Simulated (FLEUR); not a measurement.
# How the functional moves the magnetism of MnS (Rambergite), part 4 of 4

How far do the magnetic results of MnS (Rambergite) hang on the functional?

FLEUR MaX-R8.1; several functionals, all with U = 4 eV on Mn d; all-electron FLAPW, Dirac cores, scalar-relativistic bands.

So far, largest spin moment in the muffin-tin sphere (μB): step 2 (rung 1 (LDA (VWN)), start ferro ++, LDA LAPW, FLEUR) 4.70; step 6 (PBEsol LAPW) 4.72; step 7 (PBEsol LAPW, antiferromagnetic, start moments [4.5, -4.5, 0.0 …) 4.65; step 8 (revPBE LAPW) 4.74; step 9 (revPBE LAPW, antiferromagnetic, start moments [4.5, -4.5, 0.0 …) 4.67.

The database entry behind the starting cell differs from later determinations by our own check (about 0.3 % short against later determinations), so it need not match the best structure at ambient conditions.

### Step 13. Set 6 (PW91), start antiferro +-

Level of this step: PW91 with U = 4 eV on Mn d; all-electron FLAPW, Dirac cores, scalar-relativistic bands (FLEUR).

File inp.xml:

```
<?xml version="1.0" encoding="UTF-8" standalone="no"?>
<fleurInput fleurInputVersion="0.39">
   <comment>
      MnS
   </comment>
   <calculationSetup>
      <cutoffs Kmax="4.29" Gmax="12.9" GmaxXC="12.9" numbands="0"/>
      <scfLoop itmax="130" minDistance="0.0001" maxIterBroyd="15" imix="Anderson" alpha="0.05" precondParam="0.0" spinf="2.0" sdNocoIR="T"/>
      <coreElectrons ctail="T" frcor="F" kcrel="0" coretail_lmax="0"/>
      <xcFunctional name="pw91" relativisticCorrections="F"/>
      <magnetism jspins="2"/>
      <soc l_soc="F" theta="0.0" phi="0.0" spav="F"/>
      <expertModes spex="0" secvar="F"/>
      <geometryOptimization l_f="F" forcealpha="1.0" forcemix="BFGS" epsdisp="0.00001" epsforce="0.00001"/>
      <ldaU l_linMix="F" mixParam="0.05" spinf="1.0"/>
   </calculationSetup>
   <cell>
      <bzIntegration valenceElectrons="42.0" mode="hist" fermiSmearingEnergy="0.00293995">
         <kPointListSelection listName="default-1"/>
         <xi:include xmlns:xi="http://www.w3.org/2001/XInclude" href="kpts.xml"> </xi:include>
      </bzIntegration>
      <xi:include xmlns:xi="http://www.w3.org/2001/XInclude" href="sym.xml"> </xi:include>
      <bulkLattice scale="1.0">
         <bravaisMatrix>
            <row-1>    7.5135510713529081     0.0000000000188973     0.0000000000000000</row-1>
            <row-2>   -3.7567755356859025     6.5069261004216132     0.0000000000000000</row-2>
            <row-3>    0.0000000000000000     0.0000000000000000    12.1547184334272007</row-3>
         </bravaisMatrix>
      </bulkLattice>
   </cell>
   <atomSpecies>
      <species name="Manganese 4.500" element="Mn" atomicNumber="25">
         <mtSphere radius="2.69" gridPoints="889" logIncrement="0.014"/>
         <atomicCutoffs lmax="12" lnonsphr="8"/>
         <electronConfig flipSpins="F">
            <coreConfig>(1s1/2) (2s1/2) (2p1/2) (2p3/2)</coreConfig>
            <valenceConfig>(3s1/2) (3p1/2) (3p3/2) (4s1/2) (3d3/2) (3d5/2)</valenceConfig>
            <stateOccupation state="(3d3/2)" spinUp="1.75" spinDown="0.25"/>
            <stateOccupation state="(3d5/2)" spinUp="3.0" spinDown="0.0"/>
         </electronConfig>
         <energyParameters s="4" p="4" d="3" f="4"/>
         <ldaU l="2" U="4.0" J="0.0" l_amf="F"/>
         <lo type="SCLO" l="0" n="3" eDeriv="0"/>
         <lo type="SCLO" l="1" n="3" eDeriv="0"/>
      </species>
      <species name="Manganese -4.500" element="Mn" atomicNumber="25">
         <mtSphere radius="2.69" gridPoints="889" logIncrement="0.014"/>
         <atomicCutoffs lmax="12" lnonsphr="8"/>
         <electronConfig flipSpins="F">
            <coreConfig>(1s1/2) (2s1/2) (2p1/2) (2p3/2)</coreConfig>
            <valenceConfig>(3s1/2) (3p1/2) (3p3/2) (4s1/2) (3d3/2) (3d5/2)</valenceConfig>
            <stateOccupation state="(3d3/2)" spinUp="0.25" spinDown="1.75"/>
            <stateOccupation state="(3d5/2)" spinUp="0.0" spinDown="3.0"/>
         </electronConfig>
         <energyParameters s="4" p="4" d="3" f="4"/>
         <ldaU l="2" U="4.0" J="0.0" l_amf="F"/>
         <lo type="SCLO" l="0" n="3" eDeriv="0"/>
         <lo type="SCLO" l="1" n="3" eDeriv="0"/>
      </species>
      <species name="Sulfur (S)" element="S" atomicNumber="16">
         <mtSphere radius="1.75" gridPoints="579" logIncrement="0.02"/>
         <atomicCutoffs lmax="12" lnonsphr="8"/>
         <electronConfig flipSpins="F">
            <coreConfig>(1s1/2) (2s1/2) (2p1/2) (2p3/2)</coreConfig>
            <valenceConfig>(3s1/2) (3p1/2) (3p3/2)</valenceConfig>
            <stateOccupation state="(3p1/2)" spinUp="0.666667" spinDown="0.666667"/>
            <stateOccupation state="(3p3/2)" spinUp="1.333333" spinDown="1.333333"/>
         </electronConfig>
         <energyParameters s="3" p="3" d="3" f="4"/>
      </species>
   </atomSpecies>
   <atomGroups>
      <atomGroup species="Manganese 4.500">
         <relPos label="                   1">1.000/3.000 -1.000/3.000 .0000000000</relPos>
         <force calculate="T" relaxXYZ="TTT"/>
      </atomGroup>
      <atomGroup species="Manganese -4.500">
         <relPos label="                   2">-1.000/3.000 1.000/3.000 1.000/2.000</relPos>
         <force calculate="T" relaxXYZ="TTT"/>
      </atomGroup>
      <atomGroup species="Sulfur (S)">
         <relPos label="                   3">1.000/3.000 -1.000/3.000 .3850000000</relPos>
         <force calculate="T" relaxXYZ="TTT"/>
      </atomGroup>
      <atomGroup species="Sulfur (S)">
         <relPos label="                   4">-1.000/3.000 1.000/3.000 -.1150000000</relPos>
         <force calculate="T" relaxXYZ="TTT"/>
      </atomGroup>
   </atomGroups>
   <output dos="F" band="F" slice="F">
      <bandDOS minEnergy="-.5*Htr" maxEnergy="0.5*Htr" sigma="0.015" storeEVData="T"/>
      <plotting iplot="0" polar="F">
         <plot TwoD="T" vec1="  1.0  0.0  0.0" vec2="  0.0  1.0  0.0" vec3="  0.0  0.0  1.0" zero="  0.0  0.0  0.0" file="plot"/>
      </plotting>
      <moessbauerParams electricFieldGradient="F" isomerShift="F" coreHyperfine="F" valenceHyperfine="F"/>
   </output>
</fleurInput>
```

File crystal.txt:

```
MnS
&input film=F cartesian=F /
3.97599999997  0.00000000001  0.00000000000
-1.98799999999  3.44331700542  0.00000000000
0.00000000000  0.00000000000  6.43200000000
1.8897261246
1.0 1.0 1.0

4
25 0.33333333333  0.66666666667  0.00000000000 : 4.500
25 0.66666666667  0.33333333333  0.50000000000 : -4.500
16 0.33333333333  0.66666666667  0.38500000000
16 0.66666666667  0.33333333333  0.88500000000

&kpt div1=6 div2=6 div3=6 gamma=T /
```

Started as:

```bash
OMP_NUM_THREADS=1 inpgen -f crystal.txt > inpgen.log  # inp.xml is then edited as shown
OMP_NUM_THREADS=1 mpirun -n 2 fleur_MPI > fleur.log
```

The log of the run:

```text
[banner, memory and clock lines left out]
Welcome to FLEUR        (www.flapw.de)
      MaX-Release 8.1          (www.max-centre.eu)

 ========== k-point set info ==========
 Selected k-point list: default-1
 k-point list type: mesh
 6 x 6 x 6
 Number of k points: 34

 [... set-up left out ...]
 no density matrix found ... skipping LDA+U
 Reset of history
 Iteration:     1   Distance:       8.88655180 me/bohr^3
 Iteration:     2   Distance:       8.47209405 me/bohr^3
 Iteration:     3   Distance:       7.79398607 me/bohr^3
 Iteration:     4   Distance:       4.11623674 me/bohr^3
[...]
[... left out ...]
            <freeEnergy value="-3116.6764911042"/>
            <extrapolationTo0K value="-3116.6764911042"/>
         </totalEnergy>
         [... left out ...]
         <ldaUDensityMatrixConvergence>
            <distance spin="1" distance="0.075526"/>
            <distance spin="2" distance="0.075356"/>
         </ldaUDensityMatrixConvergence>
         <densityConvergence units="me/bohr^3">
            <chargeDensity spin="1" distance="2.6444881154"/>
            <chargeDensity spin="2" distance="2.6444188681"/>
            <overallChargeDensity distance="4.1162367360"/>
            <spinDensity distance="3.3210137334"/>
         </densityConvergence>
      </iteration>
```

Elapsed: 88 s, on 2 MPI ranks of Arm Neoverse V2, shared host; peak memory 0.26 GiB.

The run was cut off at its time limit.

### Step 14. The sets together

List, by row:

| set | functional | state from the first start | state from the second start | second less first (meV a seeded atom) | moment, first (μB) | moment, second (μB) | CPU time (s), all starts |
| --- | --- | --- | --- | --- | --- | --- | --- |
| 1 | LDA (VWN) | ferromagnetic | antiferromagnetic | -53.03 | 4.699 | 4.622 | 1135 |
| 2 | PBE | ferromagnetic | antiferromagnetic | -52.5 | 4.728 | 4.656 | 1310 |
| 3 | PBEsol | ferromagnetic | antiferromagnetic | -49.46 | 4.724 | 4.651 | 1355 |
| 4 | revPBE | ferromagnetic | antiferromagnetic | -49.16 | 4.739 | 4.67 | 1370 |

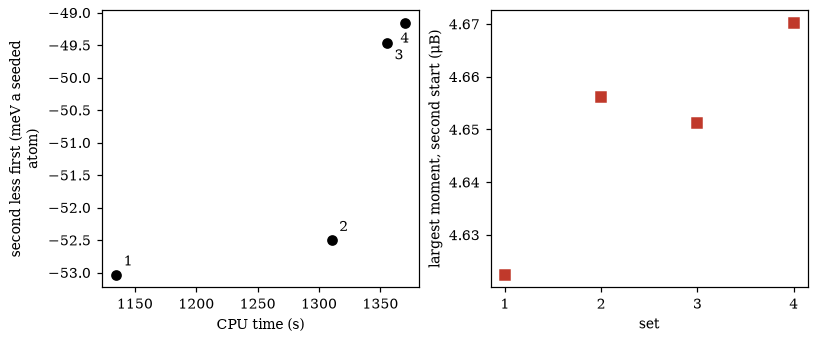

Result against cost, sets numbered as in the table, and the moment by set.

### Step 15. Outcome

```json
{"range of the moment in the table, second start": "4.62 to 4.67 μB", "range of CPU time": "19 min to 23 min", "range of the energy difference": "-53.0 to -49.2 meV a seeded atom"}
```

What this shows: For the second start the functionals, all with the same U, give moments from 4.62 to 4.67 μB and energy differences from -53.0 to -49.2 meV a seeded atom, so the choice is one of physics, not of convergence; all use the same cell, so differences in their own lattice constants don't enter. The second start ends lower on every set. Sets 5 and 6 gave no pair of finished runs and are missing from the table. Differences are of free energies, so a wide smearing enters them.

[Logs and program files are shortened in this print: banners, set-up blocks, solver, clock and traceback lines can be left out without a mark of their own.]

[Logs are printed without paths, hosts, clocks, repeated set-up lines and the standing remarks that a program may print on its own settings, such as how far it seeks lower states.]

[Hosts, paths, dates, database ids (printed as entryN), source tags and the programs' standing remarks are cut or masked in the printed files.]

[Where a cell is said to come from a database of computed structures, the database is the Materials Project.]
